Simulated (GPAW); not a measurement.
The Ti K edge of atom 3 in TiZnO3 (R-3), with 3 O at 1.89 Å and 3 O at 2.11 Å (distorted octahedral, site symmetry 3), was computed in 2 ways: full core hole (charged cell) and no core hole. Program and functional: GPAW, LDA, Gaussian full width 0.94 eV up to 4 eV, rising linearly to 3.5 eV at 25 eV; cells of 10 and 30 atoms (the run without a hole in the smaller).

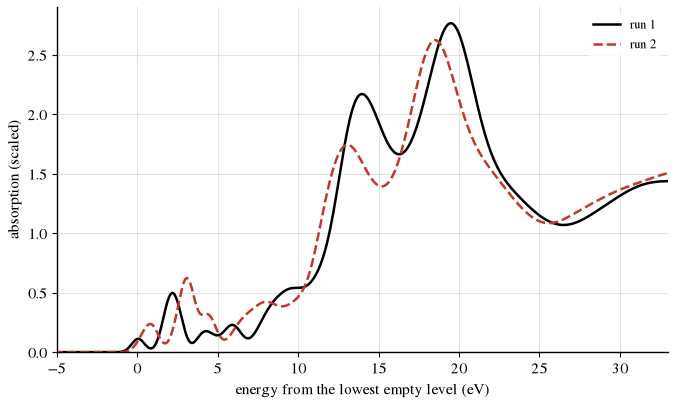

Each run is counted from its own lowest empty level or Fermi level and scaled to a mean of 1 over its first 20 eV.

**Question.** Which run is which?

Run 1: full core hole (charged cell) (area from −2 to 6 eV 1.2, main maxima 0.1 eV (0.11), 2.2 eV (0.50), 5.9 eV (0.23), 14.0 eV (2.17) and 19.5 eV (2.77)). Run 2: no core hole (area from −2 to 6 eV 1.6, main maxima 0.8 eV (0.24), 3.1 eV (0.62), 13.1 eV (1.74) and 18.5 eV (2.62)). With each curve scaled to its own mean, the area from −2 to 6 eV with the hole is 1.2 against 1.6, and the centre of weight from −1 to 20 eV moves by +0.4 eV (first and strongest maxima below 20 eV: 0.8 eV (0.24), 3.1 eV (0.62), 13.1 eV (1.74) and 18.5 eV (2.62) without the hole, 0.1 eV (0.11), 2.2 eV (0.50), 5.9 eV (0.23), 14.0 eV (2.17) and 19.5 eV (2.77) with it): the weight at the onset falls. The hole also narrows the gap from 3.0 to 1.5 eV by pulling down the level that sets the zero, so features seem to sit higher above it.

Run times and hardware (GPAW, LDA, TiZnO3, cutoff 500 eV), all on 4 MPI ranks of Arm Neoverse V2, shared host:

| run | atoms | k-mesh | spectrum's k-mesh | empty bands | core hole | wall time |
| --- | --- | --- | --- | --- | --- | --- |
| SCF | 10 | 6×6×6 | – | – | – | 2 min |
| core-level spectrum | 10 | 6×6×6 | 5×5×5 | 77 | – | 3.9 min |
| core-level spectrum | 30 | 4×3×3 | 4×3×3 | 223 | FCH | 16 min |

[Hosts, paths, dates, database ids (printed as entryN), source tags and the programs' standing remarks are cut or masked in the printed files.]

[Lists of maxima count a maximum above −3 eV only where it reaches 4 % of the highest in the window and stands out from its surroundings by 2 % of it (1.5 % where it reaches 55 %); shoulders and weaker maxima are passed over, and of the rest the first, up to two pre-edge ones and the few strongest are named.]
